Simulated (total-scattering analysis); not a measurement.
# S(Q) of glassy 63SiO₂–13GeO₂–24Nd₂O₃ (mol %)

601 atoms of glassy 63SiO₂–13GeO₂–24Nd₂O₃ (mol %) at 300 K were simulated by classical molecular dynamics, Morse and Coulomb pair potential with partial charges (Pedone, Malavasi, Menziani, Cormack and Segre, J. Phys. Chem. B 110, 11780 (2006)). The density is 4.27 g/cm³. All curves are averages over 8.0 ps. How it was made: 601 atoms placed at random at 4.16 g/cm³, melted at 3500 K for 8 ps, cooled at 200 K/ps. So fast a quench leaves no time for crystals.

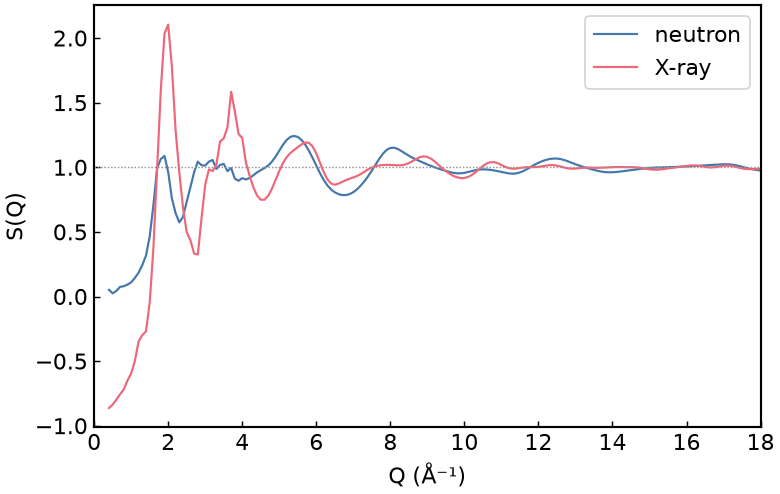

The X-ray curve is highest at Q = 1.97 Å⁻¹ (S ≈ 2.1), the neutron curve at 5.40 Å⁻¹ (S ≈ 1.2). The two differ because they weigh the pairs of atoms differently: Nd–Nd counts for 23 % with X-rays (at Q = 0, by the numbers of electrons) and 3 % with neutrons, O–O for 9 % and 40 %. A peak at 1.97 Å⁻¹, the first clear one of the X-ray curve, means a repeat length of 2π/1.97 = 3.19 Å. S(Q) may fall below zero in this (Faber–Ziman) form, because a smooth part from the difference between the atoms, ⟨f²⟩ − ⟨f⟩², is taken off first.

Measured cost: 44 s on 1 thread of Arm Neoverse V2, shared host (LAMMPS, dynamics of 19608 steps in all, Nd82Si109Ge23O387, 601 atoms).
